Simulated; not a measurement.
## BC18: single-point calculation

- system: BC18 (slab, 19 atoms in the cell)
- method: DFT PBE+D3(BJ), scalar-relativistic, plane waves, PAW, no spin polarisation

The structure derives from a Materials Project entry. It belongs to a series of runs on one base structure; here: B at a bridge C-C site, density for the difference.

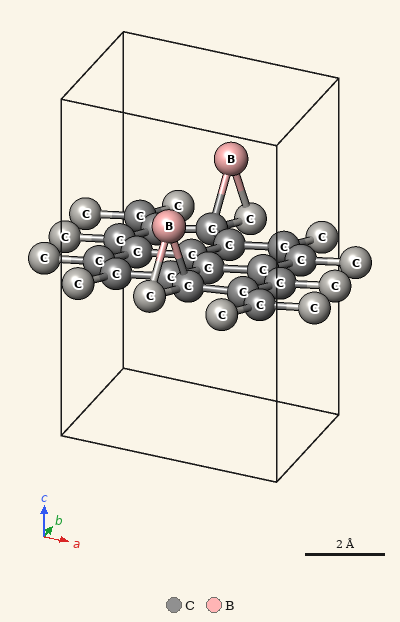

The structure as given in the input (ball-and-stick view of the cell of the calculation, with the vacuum cut short, seen slightly off an axis; neighbours outside the cell are drawn fainter). Near neighbours in the crystal (not all of them lie inside the picture): C has 3 C at 1.41 to 1.44 Å; C has 1 B at 1.85 Å and 3 C at 1.43 to 1.46 Å; B has 2 C at 1.85 Å.

## Results in brief

```tsv
quantity	value
outcome	converged
electrons treated	75
free energy	−4669.1587 eV
work function, top face	4.72 eV
work function, bottom face	3.71 eV
Fermi energy	−2.267 eV
gap on the k-point mesh	none (metallic)
work function (upper face)	4.72 eV
largest force (length of the vector)	0.013 eV/Å
hardware	2 threads of Intel Xeon @ 2.50GHz (Skylake/Cascade Lake), 64 GiB of memory available, shared host
wall time	5.6 min (CPU time 11 min)
peak memory	2.1 GiB
```

## Input
```yaml
crystal:
  lattice:
    - [7.3971246587, 0.0, 0.0]
    - [-3.6985623294, 6.4060978694, 0.0]
    - [0.0, 0.0, 21.44]
  atoms:
    - { symbol: C, position: [0.2223717589, 0.1120445357, 0.4657088367] }
    - { symbol: C, position: [0.2224141599, 0.4448283198, 0.4647314925] }
    - { symbol: C, position: [0.2195289164, 0.776491, 0.4654296466] }
    - { symbol: C, position: [0.5570139636, 0.1140279273, 0.4692343364] }
    - { symbol: C, position: [0.5553974208, 0.4447242615, 0.4644975537] }
    - { symbol: C, position: [0.5569620836, 0.776491, 0.4654296466] }
    - { symbol: C, position: [0.8896727767, 0.1120445357, 0.4657088367] }
    - { symbol: C, position: [0.8893268407, 0.4447242615, 0.4644975537] }
    - { symbol: C, position: [0.8885164096, 0.7770328191, 0.4651770232] }
    - { symbol: C, position: [0.1114835904, 0.2229671809, 0.4651770232] }
    - { symbol: C, position: [0.1106731593, 0.5552757385, 0.4644975537] }
    - { symbol: C, position: [0.1103272233, 0.8879554643, 0.4657088367] }
    - { symbol: C, position: [0.4430379164, 0.223509, 0.4654296466] }
    - { symbol: C, position: [0.4446025792, 0.5552757385, 0.4644975537] }
    - { symbol: C, position: [0.4429860364, 0.8859720727, 0.4692343364] }
    - { symbol: C, position: [0.7804710836, 0.223509, 0.4654296466] }
    - { symbol: C, position: [0.7775858401, 0.5551716802, 0.4647314925] }
    - { symbol: C, position: [0.7776282411, 0.8879554644, 0.4657088367] }
    - { symbol: B, position: [0.5, 0.0, 0.5482746244] }
basis:
  ecutwfc: 600.0
  fft_grid_basis: typed
kpoints:
  mp_grid: { grid: [6, 6, 1] }
hamiltonian:
  xc: pbe
  dispersion: d3bj
  pseudopotentials: { kind: paw }
scf:
  occupations: { method: gaussian, width: 0.05 }
output:
  forces: true
  eigenvalues: true
  write_density: true
  volumetric_format: npy
  bader: true
efield:
  axis: 3
  dipole_correction: true
  ramp_width: 0.04
checkpoint:
  read: start.run
  write: ck
  compress: false
  write_wavefunctions: false
  write_every: 100000
```

Command:
```bash
dft run input.yaml --threads 2 --pin off --max-ram 4423MiB --backend cpu --events-out ev --progress --plain --runs-dir out
```

## Output
```
Warning: checkpoint.read: spin treatment differs: saved collinear, current unpolarized; the saved charge density seeds this run and the saved magnetisation is not carried: this deck is unpolarised; the saved density holds an absolute magnetisation of 3.6e-1 μB; saved orbitals and DFT+U occupations are not carried; the saved PAW projector densities are carried summed over spin
Engine: dft, x86_64-unknown-linux-gnu
Pseudopotentials: kind: paw
Pseudopotential: C, paw, valence charge 4, recommended cutoff 420 eV (normal), C.paw
Pseudopotential: B, paw, valence charge 3, recommended cutoff 420 eV (normal), B.paw
Functional definition: PBE
  parameter kappa = 0.804
  parameter beta = 0.06672455060314922
  exchange = pbe_x(kappa = kappa, mu = beta*pi^2/3)
  correlation = pbe_c(beta = beta)
Crystal: 19 atoms, lattice volume = 1015.971 Å³
Basis set: ecut = 600 eV, 33847 PW (Γ), exchange–correlation on 120×120×360 points (8 copies of the dense FFT grid, shifted against one another)
Bands: 57, of which v1, the nominal top of the filled ones, is band 38 counted from 1 (37 counted from 0)
Symmetry: 4 space group operations
Space group: Cmm2 (ITA 35), of the structure as read, at distance tolerance 1.0e-4 Å
k-points: 13 of 36
Non-local potential: C, projectors of the file, l = 0: 2, l = 1: 2, l = 2: 1
Non-local potential: B, projectors of the file, l = 0: 2, l = 1: 2, l = 2: 1
PAW form: soft (Blöchl's): semilocal exchange-correlation on the pseudo side does not see the compensation charge
PAW one-centre angular grid: C, 110 points (default); XC on 64 Gauss nodes
PAW one-centre angular grid: B, 110 points (default); XC on 64 Gauss nodes
Initial density: read from a saved state, or passed on in memory by an earlier SCF of this step, an earlier step, the calling program or the single point that the run made first
Initial wavefunctions: pseudopotential atomic-orbital guess
Functional: x = pbe(κ = 0.804, μ = 0.2195149727645171), c = pbe(β = 0.06672455060314922)
iter 1 solved again at ethr=1.21e-7 eV; its pass at ethr=3.10e-3 eV (dr2=9.06e-5 eV) is discarded
SCF iter   1: F=—  HF=-4669.158687 eV  |F-HF|=—  |Δ(HF+E_count)|=         —  Δρ=7.07e-5  dr2=7.32e-5  ethr=1.21e-7  p=-0.267 e·Å  D=-4.76e-2 V/Å  ΔV_dip=1.02 eV  dr2_dipole=1.74e-6  V_vac-E_F(+/−)=4.72/3.70 eV  ⟨swp⟩=9.1  Hψ=9201  notcnv=0  defer=13
efield: sawtooth ramp at fractional position 0.9800 (handed on by an earlier solve), width 0.0400; the density the first Hamiltonian is built on has a dipole p = -0.267 e·Å; the dipole correction subtracts the counter field D = -4.76e-2 V/Å, which shifts the + side's vacuum level by +1.02 eV against the − side's; the planar-averaged density in the ramp window peaks in size at 2.2e-8 e/Å³
preconditioner: auto → LDOS  [metal: Δε(μ)=0.050 eV  Ē_g=13.679 eV  σ=0.050 eV  W_gap=0.44  n_scr=96 (ndim 8)  ℏωp=10.1 eV  f_vac=0.784  D(μ)=5.46/eV (n_scr^D=12)  β→1.0]
SCF iter   2: F=—  HF=-4669.158687 eV  |F-HF|=—  |Δ(HF+E_count)|=   5.03e-7  Δρ=4.09e-5  dr2=1.98e-5  ethr=9.77e-8  p=-0.267 e·Å  D=-4.75e-2 V/Å  ΔV_dip=1.02 eV  dr2_dipole=5.24e-7  V_vac-E_F(+/−)=4.72/3.71 eV  ⟨swp⟩=3.2  Hψ=1357  notcnv=0  defer=59
SCF iter   3: F=—  HF=-4669.158700 eV  |F-HF|=—  |Δ(HF+E_count)|=   1.35e-5  Δρ=2.71e-5  dr2=1.30e-5  ethr=2.64e-8  p=-0.267 e·Å  D=-4.75e-2 V/Å  ΔV_dip=1.02 eV  dr2_dipole=5.27e-7  V_vac-E_F(+/−)=4.72/3.71 eV  ⟨swp⟩=2.5  Hψ=1103  notcnv=0  defer=63
SCF iter   4: F=—  HF=-4669.158701 eV  |F-HF|=—  |Δ(HF+E_count)|=   9.34e-7  Δρ=1.43e-5  dr2=3.70e-6  ethr=1.73e-8  p=-0.267 e·Å  D=-4.75e-2 V/Å  ΔV_dip=1.02 eV  dr2_dipole=9.49e-8  V_vac-E_F(+/−)=4.72/3.71 eV  ⟨swp⟩=2.0  Hψ=928  notcnv=0  defer=63
SCF iter   5: F=—  HF=-4669.158704 eV  |F-HF|=—  |Δ(HF+E_count)|=   2.69e-6  Δρ=7.40e-6  dr2=9.60e-7  ethr=4.94e-9  p=-0.266 e·Å  D=-4.75e-2 V/Å  ΔV_dip=1.02 eV  dr2_dipole=2.58e-8  V_vac-E_F(+/−)=4.72/3.71 eV  ⟨swp⟩=2.3  Hψ=1027  notcnv=0  defer=63
SCF iter   6: F=—  HF=-4669.158704 eV  |F-HF|=—  |Δ(HF+E_count)|=   2.79e-7  Δρ=3.63e-6  dr2=2.56e-7  ethr=1.28e-9  p=-0.266 e·Å  D=-4.75e-2 V/Å  ΔV_dip=1.02 eV  dr2_dipole=2.60e-9  V_vac-E_F(+/−)=4.72/3.71 eV  ⟨swp⟩=2.0  Hψ=1004  notcnv=0  defer=63
iter 7 met the thresholds in force, and the SCF goes on: an eigenvalue changes by 11.31 meV, over its tolerance of 10.00 meV (output.eigenvalues, Limitations)
SCF iter   7: F=-4669.158704 eV  HF=-4669.158704 eV  |F-HF|=2.24e-7  |Δ(HF+E_count)|=   2.21e-7  Δρ=2.20e-6  dr2=7.25e-8  ethr=1.33e-10  p=-0.266 e·Å  D=-4.75e-2 V/Å  ΔV_dip=1.02 eV  dr2_dipole=4.71e-10  V_vac-E_F(+/−)=4.72/3.71 eV  ⟨swp⟩=23.6  Hψ=4627  notcnv=0
SCF iter   8: F=-4669.158704 eV  HF=-4669.158704 eV  |F-HF|=5.10e-8  |Δ(HF+E_count)|=   2.11e-7  Δρ=7.96e-7  dr2=9.08e-9  ethr=9.66e-11  p=-0.266 e·Å  D=-4.75e-2 V/Å  ΔV_dip=1.02 eV  dr2_dipole=4.89e-11  V_vac-E_F(+/−)=4.72/3.71 eV  ⟨swp⟩=11.2  Hψ=3539  notcnv=0
SCF 1 converged in 8 iterations: F = -4669.158704 eV  dr2 = 9.08e-9
  greatest PAW one-centre occupation: 0.674 electrons in one spin orbital (limit 2), on the C atom at site 15 (counted from 0), in its partial waves of l = 0
SCF converged after 8 iterations
an eigenvalue changed by more than its tolerance at an iteration that met the thresholds in force, so the SCF went on 1 time: the last check found none over its tolerance
Free energy (F): -4669.158704 eV
Harris-Foulkes:  -4669.158704 eV  (|F-HF|=5.10e-8)
Internal energy: -4669.151882 eV  (E = F + TS)
E sigma→0 (E₀):  -4669.155293 eV
Entropy (-TS):   -0.006822 eV (-0.359 meV/atom)
Fermi energy:    -2.266725 eV
Dipole field:    D = -0.047447 V/Å  (p = -0.266397 e·Å, saw-weighted, corrected)
Work function:   Φ+ = 4.7235 eV   Φ− = 3.7062 eV
Levels:          The Fermi level and band energies are counted from a zero that moves with the ramp; work functions are not
--- Per-component energies (eV) ---
  E_band       = -887.162985
  E_kinetic    = 1674.510127
  E_local      = -33628.058069  (includes V_loc(G=0)·N_el)
  E_nonlocal   = 508.627140
  E_hartree    = 15894.104191
  E_xc         = -892.320739
  E_vxc        = -1102.704216  (∫ρ·V_xc dr)
  E_paw        = -1866.913878  (= ΣΔE_a)
  E_vpaw       = -125.387429  (= ΣTr[D̂ρ^β])
  E_aug_tail   = 0.000024  (compensation charges beyond the density's cutoff)
  E_efield     = 0.006320  (sawtooth field / dipole correction)
  E_vefield    = -2.359479  (∫n·V_field dr)
  E_ewald      = 13642.634405
  E_disp       = -1.741403  (pairwise vdW)
  E_smearing   = -0.006822  (= −TS)
  E_closure    = 0.000000  (closes the sum)
  Σ components = -4669.158704   (vs F -4669.158704, Δ=0.00e0)
--- Forces (eV/Å), atoms counted from 1 ---
  atom   1  C     -0.00671012     0.00587109     0.00108755
  atom   2  C     -0.00000000     0.00632303     0.00131614
  atom   3  C      0.00407223     0.00075635     0.00270221
  atom   4  C     -0.00000000     0.01204678    -0.00392928
  atom   5  C     -0.00568721     0.00616337     0.00220412
  atom   6  C     -0.00407223     0.00075635     0.00270221
  atom   7  C      0.00671012     0.00587109     0.00108755
  atom   8  C      0.00568721     0.00616337     0.00220412
  atom   9  C     -0.00000000     0.00220203    -0.00467198
  atom  10  C      0.00000000    -0.00220203    -0.00467198
  atom  11  C     -0.00568721    -0.00616337     0.00220412
  atom  12  C     -0.00671012    -0.00587109     0.00108755
  atom  13  C      0.00407223    -0.00075635     0.00270221
  atom  14  C      0.00568721    -0.00616337     0.00220412
  atom  15  C      0.00000000    -0.01204678    -0.00392928
  atom  16  C     -0.00407223    -0.00075635     0.00270221
  atom  17  C      0.00000000    -0.00632303     0.00131614
  atom  18  C      0.00671012    -0.00587109     0.00108755
  atom  19  B      0.00000000     0.00000000    -0.00951562
  max |Σ_I F_I| component: 1.10e-4 eV/Å
--- Band table (eV; the first three rows and the last of 13) ---
  k-point 0: bands = ["-22.5175", "-20.2648", "-19.9200", "-19.8791", "-19.8587", "-19.7575", "-19.7505", "-15.7381", "-15.5480", "-15.5091", "-15.4964", "-13.5285", "-13.5227", "-12.8264", "-12.6165", "-12.6019", "-12.5749", "-12.5087", "-12.4702", "-11.0922", "-9.2403", "-8.7971", "-8.7513", "-8.6899", "-8.6758", "-8.6384", "-8.5071", "-7.9126", "-7.6047", "-7.5166", "-7.4082", "-7.3991", "-5.9741", "-5.9370", "-4.5241", "-3.6789", "-3.2246", "-2.9197", "-2.8769", "-1.0898", "-0.5284", "0.7050", "1.0806", "1.8135", "2.0042", "2.0282", "2.0723", "2.1476", "2.3145", "2.3953", "2.9505", "3.0337", "3.9049", "4.0651", "4.0823", "4.1272", "4.2959"]
  k-point 1: bands = ["-22.4464", "-20.7498", "-20.2681", "-20.2219", "-19.4607", "-19.3798", "-18.9519", "-16.4033", "-16.3031", "-15.1360", "-15.0451", "-14.0410", "-13.3253", "-13.2615", "-13.0684", "-13.0583", "-11.9266", "-11.8061", "-11.2479", "-10.9096", "-9.4349", "-9.1615", "-9.0648", "-8.9933", "-8.7092", "-8.6332", "-8.2757", "-8.2035", "-7.9424", "-7.4425", "-7.0233", "-6.6440", "-6.2376", "-6.1297", "-4.7699", "-3.9644", "-3.7838", "-2.7351", "-2.1379", "-1.0020", "-0.7285", "0.4451", "0.8522", "1.4226", "1.4541", "1.8578", "2.0419", "2.6520", "2.8186", "2.9965", "3.1063", "3.2698", "3.3544", "3.6263", "3.8074", "4.2594", "4.3415"]
  k-point 2: bands = ["-22.2364", "-21.3530", "-20.4952", "-20.4349", "-18.8462", "-18.7618", "-17.9683", "-17.2683", "-17.1830", "-15.3713", "-14.7824", "-14.7184", "-13.9117", "-13.8456", "-12.1577", "-12.0969", "-11.2594", "-11.0850", "-10.8894", "-9.9743", "-9.9511", "-9.6830", "-9.5068", "-9.2971", "-9.0464", "-9.0297", "-8.5162", "-8.2025", "-7.7028", "-7.0831", "-6.9097", "-6.5578", "-6.3396", "-5.8841", "-5.3328", "-4.6902", "-4.1286", "-2.1118", "-1.6847", "-1.2994", "-0.6702", "-0.2521", "0.7723", "0.8417", "1.2994", "2.1215", "2.2894", "2.4133", "3.0234", "3.1444", "3.2697", "3.3400", "3.4844", "3.5835", "3.5882", "3.8157", "4.0451"]
  k-point 12: bands = ["-22.0469", "-21.5391", "-21.0985", "-19.8362", "-19.0117", "-18.2027", "-17.8210", "-17.4607", "-17.0524", "-15.8423", "-15.5597", "-15.1414", "-13.6219", "-13.1258", "-12.0282", "-11.7206", "-11.1908", "-10.8794", "-10.6368", "-10.1564", "-10.1078", "-9.7669", "-9.6228", "-9.5190", "-9.0748", "-8.9635", "-8.4204", "-7.8101", "-7.7281", "-7.5657", "-7.0365", "-6.8703", "-6.0960", "-5.5712", "-5.3196", "-5.0675", "-4.1919", "-2.1806", "-1.8067", "-1.5435", "-0.3599", "-0.0437", "0.4388", "0.9423", "1.4818", "1.8732", "2.2402", "2.4336", "2.6041", "2.7452", "3.1067", "3.2327", "3.5429", "3.5863", "3.8409", "3.9673", "4.1084"]
--- Bader charges: 19 sites ---
  site symbol  charge [e]  shift [e]
     0      C      0.0005     0.0005
     1      C      0.0059     0.0000
     2      C      0.0052     0.0011
     3      C     -0.2385     0.0035
     4      C      0.0112     0.0010
     5      C      0.0053     0.0011
     6      C      0.0005     0.0005
     7      C      0.0112     0.0010
     8      C      0.0091     0.0011
     9      C      0.0091     0.0011
    10      C      0.0112     0.0010
    11      C      0.0005     0.0005
    12      C      0.0053     0.0011
    13      C      0.0112     0.0010
    14      C     -0.2385     0.0035
    15      C      0.0052     0.0011
    16      C      0.0059     0.0000
    17      C      0.0005     0.0005
    18      B      0.3792     0.0033
  estimated error of the sums over rays = 3.1e-4 e
```

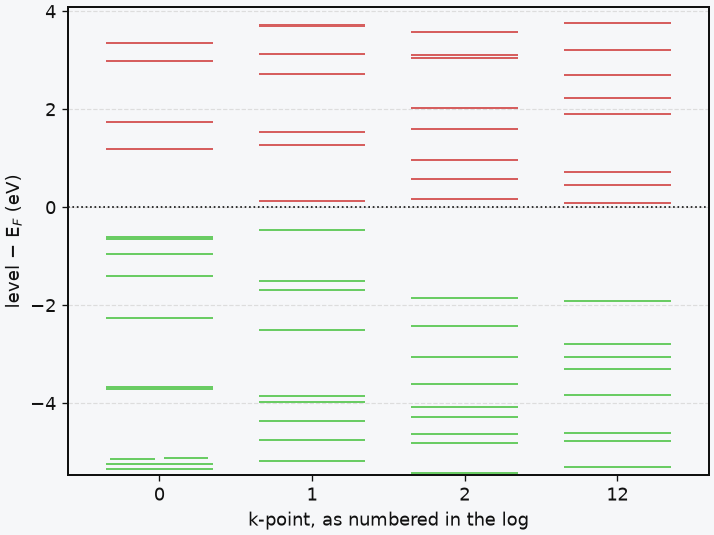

Kohn–Sham levels near the Fermi level (dotted) at the few k-points that the log prints; levels within 0.02 eV of each other stand side by side. The system is metallic on the full mesh.
